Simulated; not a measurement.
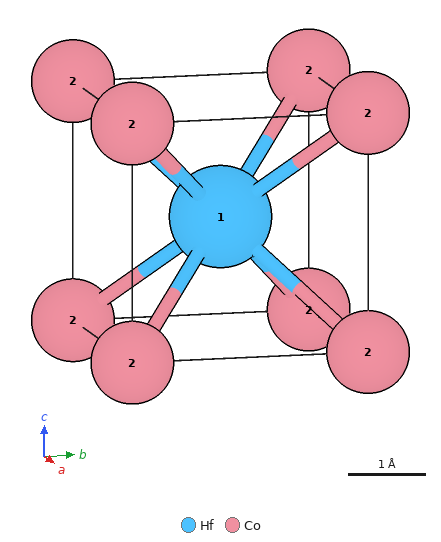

The structure (ball-and-stick view of the cell of the calculation, seen slightly off an axis; atoms are numbered from 1 in the order of the input). Near neighbours in the crystal (not all of them lie inside the picture): Hf has 8 Co at 2.74 Å; Co has 8 Hf at 2.74 Å.

## Single-point calculation, with input and output: HfCo

- system: HfCo (Pm-3m, 2 atoms in the cell)
- method: DFT PBE, scalar-relativistic, plane waves, PAW, spin-polarised

The structure derives from an entry of the Crystallography Open Database. It belongs to a series of runs on one base structure; here: large parallel starting moments. Figures and captions count atoms from 1; the log counts them from 0 in places.

### Input
```yaml
crystal:
  lattice:
    - [3.164, 0.0, 0.0]
    - [0.0, 3.164, 0.0]
    - [0.0, 0.0, 3.164]
  atoms:
    - { symbol: Hf, position: [0.5, 0.5, 0.5] }
    - { symbol: Co, position: [0.0, 0.0, 0.0], spin: 4.5 }
basis:
  ecutwfc: 420
kpoints:
  mp_grid: { grid: [14, 14, 14] }
hamiltonian:
  xc: pbe
scf:
  occupations: { method: gaussian, width: 0.1 }
  lower_state_search: "off"
output:
  forces: true
  stress: true
  eigenvalues: true
  populations: true
  write_density: true
  write_potential: true
  elf: true
  volumetric_format: npy
magnetization:
  spin_polarized: true
```

Command:
```bash
dft run input.yaml --threads 1 --pin off --max-ram 2560MiB --backend cpu --events-out ev --progress --plain --runs-dir out
```

### Output
```
Engine: dft, aarch64-unknown-linux-gnu
Pseudopotentials: kind: paw
Pseudopotential: Hf, paw, valence charge 26, recommended cutoff 420 eV (normal), Hf.paw
Pseudopotential: Co, paw, valence charge 17, recommended cutoff 420 eV (normal), Co.paw
Functional definition: PBE
  parameter kappa = 0.804
  parameter beta = 0.06672455060314922
  exchange = pbe_x(kappa = kappa, mu = beta*pi^2/3)
  correlation = pbe_c(beta = beta)
Crystal: 2 atoms, lattice volume = 31.674 Å³
Basis set: ecut = 420 eV, 619 PW (Γ), exchange–correlation on 48×48×48 points (8 copies of the dense FFT grid, shifted against one another)
Bands: 29, of which v1, the nominal top of the filled ones, is band 22 counted from 1 (21 counted from 0)
Symmetry: 48 space group operations
Space group: Pm-3m (ITA 221), of the structure as read, at distance tolerance 3.2e-5 Å
Magnetic group: BNS 221.92 (UNI 1594), of the structure as read, at distance tolerance 3.2e-5 Å
k-points: 120 of 2744
Non-local potential: Hf, projectors of the file, l = 0: 3, l = 1: 2, l = 2: 2, l = 3: 3
Non-local potential: Co, projectors of the file, l = 0: 3, l = 1: 2, l = 2: 3, l = 3: 1
PAW form: soft (Blöchl's): semilocal exchange-correlation on the pseudo side does not see the compensation charge
PAW one-centre angular grid: Hf, 590 points (default); XC on 64 Gauss nodes
PAW one-centre angular grid: Co, 590 points (default); XC on 64 Gauss nodes
Initial density: superposition of atomic densities (chi_scale 0.1, normalization cell)
Starting moments: Σ|m| = 4.5 μB on 1 of 2 sites
Initial wavefunctions: pseudopotential atomic-orbital guess
Functional: x = pbe(κ = 0.804, μ = 0.2195149727645171), c = pbe(β = 0.06672455060314922)
SCF iter   1: F=—  HF=-20846.759837 eV  |F-HF|=—  |Δ(HF+E_count)|=         —  Δρ=2.51e-1 (↑1.73e-1 ↓2.51e-1)  dr2=3.88e0  dr2_m=1.28e1  M=1.166 μB ∫|m|=1.924 μB  β_m=0.30  ethr=3.10e-3  ⟨swp⟩=5.1  Hψ=24272  notcnv=0
preconditioner: auto → Kerker (q_TF=auto, 2.871 Å⁻¹)  [metal: Δε(μ)=0.009 eV  Ē_g=16.318 eV  σ=0.100 eV  W_gap=0.05  n_scr=18 (ndim 8)  ℏωp=37.9 eV  f_vac=0.000  D(μ)=0.78/eV (n_scr^D=6)]
spin=Collinear: Kerker preconditioning applied to the charge; magnetization (m = ρ↑ − ρ↓) channel mixes plain (no charge-response kernel on spin).
SCF iter   2: F=—  HF=-20847.448442 eV  |F-HF|=—  |Δ(HF+E_count)|=   6.89e-1  Δρ=1.59e-1 (↑1.59e-1 ↓1.23e-1)  dr2=7.20e-1  dr2_m=5.62e0  M=1.205 μB ∫|m|=2.142 μB  β_m=0.30  ethr=3.10e-3  ⟨swp⟩=2.4  Hψ=11079  notcnv=0  defer=492
SCF iter   3: F=—  HF=-20847.834468 eV  |F-HF|=—  |Δ(HF+E_count)|=   3.86e-1  Δρ=1.29e-1 (↑1.08e-1 ↓1.29e-1)  dr2=9.39e-1  dr2_m=3.98e0  M=1.053 μB ∫|m|=1.861 μB  β_m=0.30  ethr=1.68e-3  ⟨swp⟩=2.2  Hψ=9263  notcnv=0  defer=491
SCF iter   4: F=—  HF=-20848.069032 eV  |F-HF|=—  |Δ(HF+E_count)|=   2.35e-1  Δρ=1.09e-1 (↑1.09e-1 ↓2.94e-2)  dr2=2.30e0  dr2_m=1.29e0  M=1.147 μB ∫|m|=2.160 μB  β_m=0.30  ethr=1.68e-3  ⟨swp⟩=2.7  Hψ=12222  notcnv=0  defer=490
SCF iter   5: F=—  HF=-20848.048292 eV  |F-HF|=—  |Δ(HF+E_count)|=   2.07e-2  Δρ=7.13e-2 (↑6.35e-2 ↓7.13e-2)  dr2=2.79e-2  dr2_m=1.32e0  M=1.007 μB ∫|m|=1.819 μB  β_m=0.30  ethr=1.68e-3  ⟨swp⟩=2.3  Hψ=9675  notcnv=0  defer=480
SCF iter   6: F=—  HF=-20848.138452 eV  |F-HF|=—  |Δ(HF+E_count)|=   9.02e-2  Δρ=5.26e-2 (↑5.14e-2 ↓5.26e-2)  dr2=2.92e-3  dr2_m=7.85e-1  M=0.989 μB ∫|m|=1.750 μB  β_m=0.30  ethr=6.48e-5  ⟨swp⟩=1.6  Hψ=9066  notcnv=0  defer=474
SCF iter   7: F=—  HF=-20848.192969 eV  |F-HF|=—  |Δ(HF+E_count)|=   5.45e-2  Δρ=4.08e-2 (↑4.08e-2 ↓4.06e-2)  dr2=6.73e-4  dr2_m=4.80e-1  M=0.979 μB ∫|m|=1.682 μB  β_m=0.30  ethr=6.79e-6  ⟨swp⟩=2.1  Hψ=12268  notcnv=0  defer=474
SCF iter   8: F=—  HF=-20848.224970 eV  |F-HF|=—  |Δ(HF+E_count)|=   3.20e-2  Δρ=3.82e-2 (↑2.89e-2 ↓3.82e-2)  dr2=2.45e-2  dr2_m=3.27e-1  M=0.973 μB ∫|m|=1.591 μB  β_m=0.30  ethr=1.56e-6  ⟨swp⟩=2.2  Hψ=12206  notcnv=0  defer=474
SCF iter   9: F=—  HF=-20848.246201 eV  |F-HF|=—  |Δ(HF+E_count)|=   2.12e-2  Δρ=3.16e-2 (↑2.24e-2 ↓3.16e-2)  dr2=2.61e-2  dr2_m=2.11e-1  M=0.967 μB ∫|m|=1.531 μB  β_m=0.30  ethr=1.56e-6  ⟨swp⟩=2.0  Hψ=11641  notcnv=0  defer=474
Mixer restart at iter 9: flushing history
spin-set hold released at iteration 9 (site moments contracting): the magnetisation degrees of freedom join the quasi-Newton model from the next iteration; the mixer history was flushed
SCF iter  10: F=—  HF=-20848.258316 eV  |F-HF|=—  |Δ(HF+E_count)|=   1.21e-2  Δρ=2.22e-2 (↑2.22e-2 ↓1.97e-2)  dr2=9.74e-4  dr2_m=1.27e-1  M=0.963 μB ∫|m|=1.504 μB  β_m=0.65  ethr=1.56e-6  ⟨swp⟩=2.3  Hψ=12567  notcnv=0  defer=474
SCF iter  11: F=—  HF=-20848.374664 eV  |F-HF|=—  |Δ(HF+E_count)|=   1.16e-1  Δρ=6.01e-2 (↑1.74e-2 ↓6.01e-2)  dr2=1.41e0  dr2_m=1.37e-1  M=0.806 μB ∫|m|=1.187 μB  β_m=0.24  ethr=1.56e-6  ⟨swp⟩=3.7  Hψ=18253  notcnv=0  defer=475  recentre
SCF iter  12: F=—  HF=-20848.278445 eV  |F-HF|=—  |Δ(HF+E_count)|=   9.62e-2  Δρ=1.16e-2 (↑1.16e-2 ↓5.20e-3)  dr2=7.54e-3  dr2_m=2.04e-2  M=0.947 μB ∫|m|=1.376 μB  β_m=0.46  ethr=1.56e-6  ⟨swp⟩=3.7  Hψ=20130  notcnv=0  defer=487
SCF iter  13: F=—  HF=-20848.283182 eV  |F-HF|=—  |Δ(HF+E_count)|=   4.74e-3  Δρ=1.76e-3 (↑1.76e-3 ↓8.92e-4)  dr2=2.81e-4  dr2_m=4.17e-4  M=0.922 μB ∫|m|=1.249 μB  β_m=0.73  ethr=1.56e-6  ⟨swp⟩=2.1  Hψ=12523  notcnv=0  defer=482
SCF iter  14: F=—  HF=-20848.283924 eV  |F-HF|=—  |Δ(HF+E_count)|=   7.41e-4  Δρ=5.12e-4 (↑5.12e-4 ↓3.17e-4)  dr2=1.56e-4  dr2_m=8.29e-6  M=0.923 μB ∫|m|=1.208 μB  β_m=0.79  ethr=6.52e-7  ⟨swp⟩=2.0  Hψ=11678  notcnv=0  defer=482
SCF iter  15: F=—  HF=-20848.283950 eV  |F-HF|=—  |Δ(HF+E_count)|=   2.65e-5  Δρ=6.12e-4 (↑1.91e-4 ↓6.12e-4)  dr2=1.38e-4  dr2_m=1.51e-5  M=0.919 μB ∫|m|=1.197 μB  β_m=0.85  ethr=3.62e-7  ⟨swp⟩=2.3  Hψ=9730  notcnv=0  defer=482
SCF iter  16: F=—  HF=-20848.283959 eV  |F-HF|=—  |Δ(HF+E_count)|=   8.97e-6  Δρ=7.85e-4 (↑2.35e-4 ↓7.85e-4)  dr2=2.56e-4  dr2_m=2.33e-5  M=0.918 μB ∫|m|=1.195 μB  β_m=0.93  ethr=3.21e-7  ⟨swp⟩=2.1  Hψ=8120  notcnv=0  defer=482
SCF iter  17: F=—  HF=-20848.283949 eV  |F-HF|=—  |Δ(HF+E_count)|=   1.05e-5  Δρ=3.72e-4 (↑1.07e-4 ↓3.72e-4)  dr2=5.35e-5  dr2_m=5.41e-6  M=0.918 μB ∫|m|=1.194 μB  β_m=0.67  ethr=3.21e-7  ⟨swp⟩=1.0  Hψ=6470  notcnv=0  defer=482
SCF iter  18: F=—  HF=-20848.283953 eV  |F-HF|=—  |Δ(HF+E_count)|=   4.17e-6  Δρ=2.10e-5 (↑2.00e-5 ↓2.10e-5)  dr2=1.17e-8  dr2_m=1.16e-7  M=0.919 μB ∫|m|=1.194 μB  β_m=0.84  ethr=1.24e-7  ⟨swp⟩=1.3  Hψ=6592  notcnv=0  defer=482
iter 19 met the thresholds in force, and the SCF goes on: an eigenvalue changes by 1.61 meV, over its tolerance of 0.50 meV (output.eigenvalues, Limitations)
SCF iter  19: F=-20848.283953 eV  HF=-20848.283953 eV  |F-HF|=7.03e-8  |Δ(HF+E_count)|=   1.15e-7  Δρ=1.31e-5 (↑8.66e-6 ↓1.31e-5)  dr2=9.30e-8  dr2_m=4.58e-9  M=0.919 μB ∫|m|=1.193 μB  β_m=0.92  ethr=2.73e-11  ⟨swp⟩=14.2  Hψ=50829  notcnv=0
iter 20 met the thresholds in force, and the SCF goes on: an eigenvalue changes by 1.01 meV, over its tolerance of 0.50 meV (output.eigenvalues, Limitations)
SCF iter  20: F=-20848.283953 eV  HF=-20848.283953 eV  |F-HF|=2.74e-8  |Δ(HF+E_count)|=   7.51e-9  Δρ=7.30e-6 (↑4.69e-6 ↓7.30e-6)  dr2=3.21e-8  dr2_m=6.56e-10  M=0.918 μB ∫|m|=1.193 μB  β_m=1.00  ethr=2.73e-11  ⟨swp⟩=5.2  Hψ=39766  notcnv=0
Mixer restart at iter 20: flushing history
SCF iter  21: F=-20848.283948 eV  HF=-20848.283953 eV  |F-HF|=4.77e-6  |Δ(HF+E_count)|=   3.36e-7  Δρ=9.58e-5 (↑4.73e-5 ↓9.58e-5)  dr2=5.27e-6  dr2_m=1.79e-7  M=0.919 μB ∫|m|=1.194 μB  β_m=1.00  ethr=2.73e-11  ⟨swp⟩=3.0  Hψ=12877  notcnv=0  κ⁻¹=1.0e0(r=1)
SCF iter  22: F=-20848.283953 eV  HF=-20848.283953 eV  |F-HF|=0.00e0  |Δ(HF+E_count)|=   3.37e-7  Δρ=6.00e-7 (↑2.32e-7 ↓6.00e-7)  dr2=5.27e-11  dr2_m=3.42e-11  M=0.918 μB ∫|m|=1.193 μB  ethr=2.73e-11  ⟨swp⟩=5.7  Hψ=42358  notcnv=0
SCF 1 converged in 22 iterations: F = -20848.283953 eV  dr2 = 5.27e-11
  greatest PAW one-centre occupation: 1.001 electrons in one spin orbital (limit 2), on the Co atom at site 1 (counted from 0), in its partial waves of l = 1
```

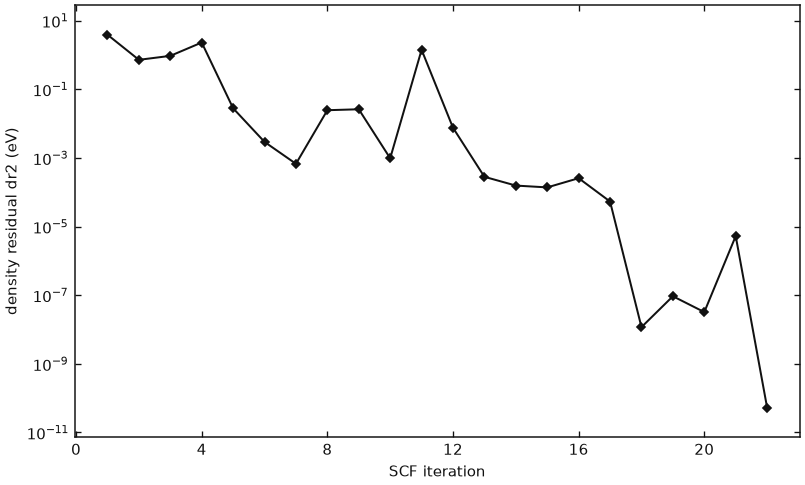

Convergence of the self-consistent field: density residual dr2 against the SCF iteration. The residual falls unevenly and jumps up by a factor of two or more 5 times on the way down.

```
SCF converged after 22 iterations
an eigenvalue changed by more than its tolerance at an iteration that met the thresholds in force, so the SCF went on 2 times, its first undamped step at iteration 20: the last check found none over its tolerance
Magnetization: 0.9185 μB (21.9592 up, 21.0408 down)
Absolute magnetization: 1.1936 μB (∫|ρ↑−ρ↓|, with the PAW one-centre terms)
Spin contamination: 0.0732 ħ² per cell (⟨S²⟩ above its minimum at these occupations)
Per-site moments (μB) at R_I (Å): [(-0.05033515915592991, 1.13029305574926), (1.0512335460904163, 1.13029305574926)]
Free energy (F): -20848.283953 eV
Harris-Foulkes:  -20848.283953 eV  (|F-HF|=0.00e0)
Internal energy: -20848.278076 eV  (E = F + TS)
E sigma→0 (E₀):  -20848.281015 eV
Entropy (-TS):   -0.005877 eV (-2.938 meV/atom)
Fermi energy:    20.665745 eV
--- Per-component energies (eV) ---
  E_band       = -158.935111
  E_kinetic    = 880.433609
  E_local      = -7674.685092  (includes V_loc(G=0)·N_el)
  E_nonlocal   = -789.716758
  E_hartree    = 3483.931912
  E_xc         = -459.975974
  E_vxc        = -472.476898  (∫ρ·V_xc dr)
  E_paw        = -8444.683693  (= ΣΔE_a)
  E_vpaw       = 929.645750  (= ΣTr[D̂ρ^β])
  E_aug_tail   = 0.000078  (compensation charges beyond the density's cutoff)
  E_ewald      = -7843.582158
  E_smearing   = -0.005877  (= −TS)
  E_closure    = -0.000000  (closes the sum)
  Σ components = -20848.283953   (vs F -20848.283953, Δ=0.00e0)
--- Forces (eV/Å), atoms counted from 1 ---
  atom   1  Hf     0.00000000     0.00000000     0.00000000
  atom   2  Co    -0.00000000    -0.00000000     0.00000000
  max |Σ_I F_I| component: 9.65e-29 eV/Å
--- Stress (GPa, compression-positive) ---
        0.653657       0.000000       0.000000
        0.000000       0.653657       0.000000
        0.000000       0.000000       0.653657
  P = ⅓ Tr σ = 0.6537 GPa (6.537 kbar)
--- Band table (eV; the first three rows and the last of 240) ---
  k-point 0 ↑: bands = ["-75.0108", "-41.2823", "-38.2832", "-38.2832", "-38.2832", "-9.7698", "-9.7698", "-9.7698", "8.7769", "8.7769", "8.7769", "8.7903", "8.7903", "8.7903", "8.8035", "12.4266", "16.4794", "16.4794", "18.7650", "18.7650", "18.7650", "21.3123", "21.3123", "25.8360", "25.8360", "25.8360", "28.3684", "28.3684", "28.3684"]
  k-point 1 ↑: bands = ["-75.0108", "-41.2814", "-38.2835", "-38.2831", "-38.2831", "-9.7936", "-9.7680", "-9.7680", "8.7758", "8.7777", "8.7777", "8.7878", "8.7909", "8.7909", "8.8029", "12.5349", "16.5220", "16.5328", "18.7602", "18.7602", "18.7789", "21.2676", "21.3320", "25.4023", "25.4023", "25.8177", "28.0166", "28.8784", "28.8784"]
  k-point 2 ↑: bands = ["-75.0108", "-41.2788", "-38.2846", "-38.2830", "-38.2830", "-9.8599", "-9.7630", "-9.7630", "8.7729", "8.7793", "8.7793", "8.7810", "8.7930", "8.7930", "8.8010", "12.8514", "16.6468", "16.6786", "18.7479", "18.7479", "18.8180", "21.1363", "21.3573", "24.5854", "24.5854", "25.7659", "27.2487", "29.9239", "29.9239"]
  k-point 119 ↓: bands = ["-73.7917", "-41.2434", "-37.1021", "-37.1021", "-37.1021", "-10.1532", "-10.1532", "-10.1532", "8.7622", "8.7622", "8.7622", "8.7678", "8.8010", "8.8010", "8.8010", "18.1558", "18.1558", "18.1558", "18.7173", "18.7173", "18.7173", "20.6680", "20.6680", "25.4686", "27.3525", "27.3525", "28.5033", "28.5033", "28.5033"]
--- Löwdin populations: 2 sites ---
  site symbol       q [e]    m [muB]
     0     Hf     26.0267    -0.0793
     1     Co     16.6947     1.0292
  spilling = 0.006478 (of n_electrons = 43.000000)
```

### File populations.tsv
```
# site	symbol	l	j	q_up	q_dn
# orbitals = lowdin
# n_electrons = 43.000000
# spilling = 0.006478
0	Hf	0_5S	-	0.980072	0.980059
0	Hf	0_6S	-	0.449532	0.445143
0	Hf	1_5P	-	2.991840	2.992530
0	Hf	2_5D	-	1.554094	1.637239
0	Hf	3_4F	-	6.998155	6.998019
1	Co	0_3S	-	0.987397	0.987547
1	Co	0_4S	-	0.423232	0.393880
1	Co	1_3P	-	2.995527	2.995187
1	Co	2_3D	-	4.455833	3.456144
```

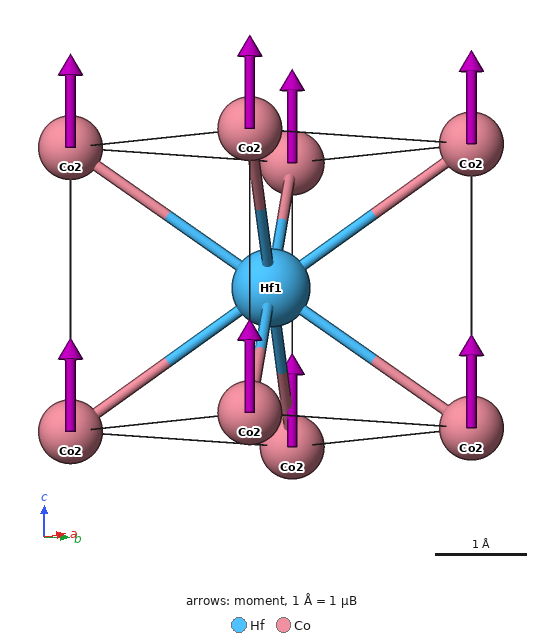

Magnetic moments of the sites as pink arrows (ball-and-stick view of the cell of the calculation, seen at an oblique angle; atoms are numbered from 1 in the order of the input); small moments hardly show. The run is collinear, so the axis drawn is arbitrary. Site moments: Co2 (1.05 μB); Hf1 (−0.05 μB). They are counted near the atoms and needn't add up to the moment of the cell.

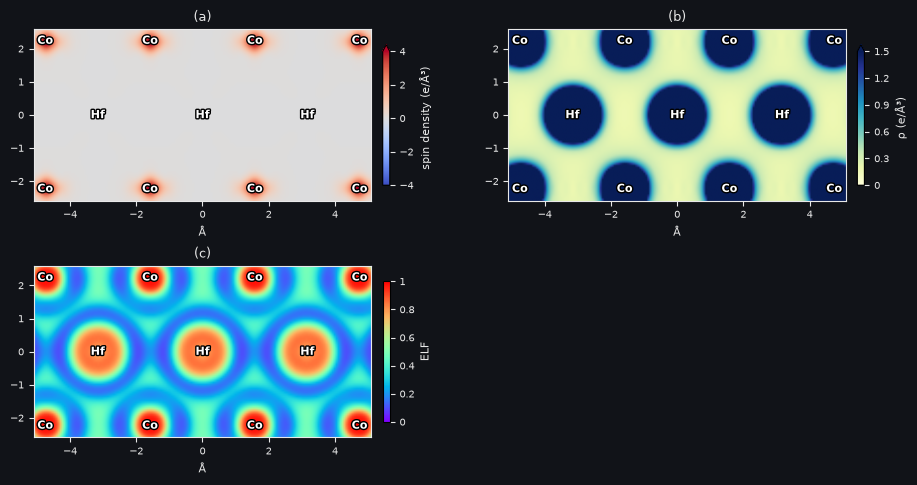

(a) spin density (up minus down); (b) valence charge density (pseudo); (c) ELF on the (101̄) plane of the conventional cell. Atoms in the plane: Hf and Co. Hf–Co (2.74 Å): the density is about 0.28 e/Å³ at the midpoint; the ELF is about 0.25 at the midpoint (no shared electron pair). Away from the nuclei the density in this plane falls to 0.18 e/Å³ at its lowest. The strong features right at Hf and Co lie inside the PAW spheres (semicore, d or f shells) and say nothing about bonding. The cell of the calculation (2 atoms) carries 0.9 μB net. In a PAW calculation such maps are meaningful between the atoms, not at the nuclei.

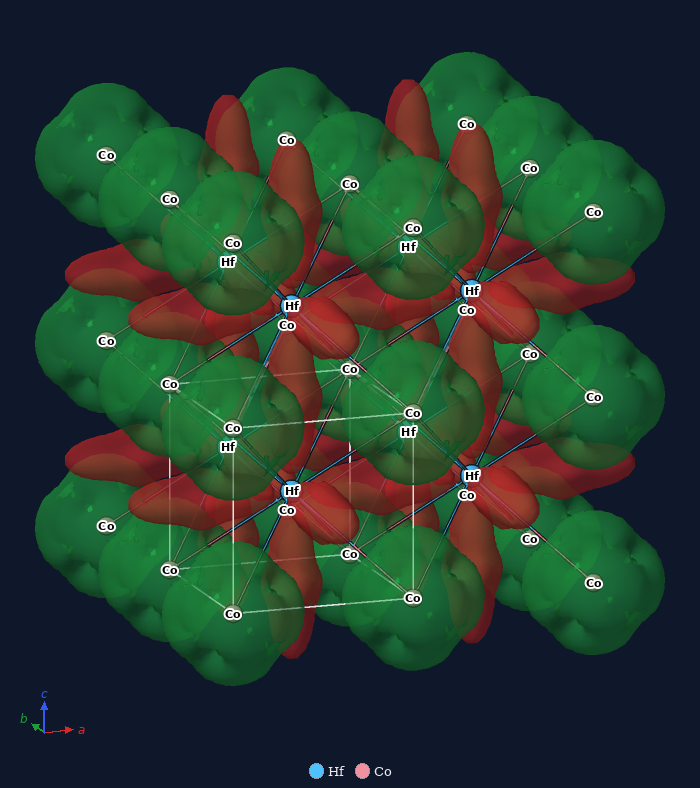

Isosurfaces of the spin density (up minus down) at +0.01 (green) and −0.01 e/Å³ (red), seen slightly off an axis. Sticks mark near contacts. The outline is the cell set on symmetry axes. The cell of the calculation (2 atoms) carries 0.9 μB net.

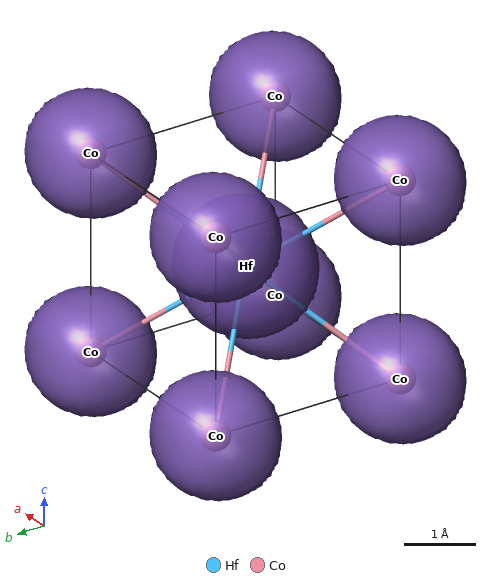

Isosurface of the valence pseudo-density at 0.6 e/Å³ (purple), seen at an oblique angle. Sticks mark near contacts. The outline is the cell set on symmetry axes. At this value the density breaks into separate islands; it holds about 85 % of the electrons treated as valence (semicore included). It is pinched off along the Hf–Co (2.74 Å) contacts. On the grid the lowest density along these lines, outside the cores, is 0.28 e/Å³ (Hf–Co, 2.74 Å).

### Key numbers

- outcome: converged
- space group (tolerance 0.01 Å): Pm-3m (221)
- electrons treated: 43
- free energy: −20848.2840 eV
- Fermi energy: 20.666 eV
- gap on the k-point mesh: none (metallic)
- net moment of the cell: 0.92 μB
- integrated absolute moment: 1.19 μB
- pressure: 0.65 GPa
- largest force (length of the vector): under 0.001 eV/Å
- hardware: 1 thread of Arm Neoverse V1, 24 GiB of memory available, shared host
- wall time: 36 s
- peak memory: 0.43 GiB

Spin–orbit coupling is left out, which matters for Hf.
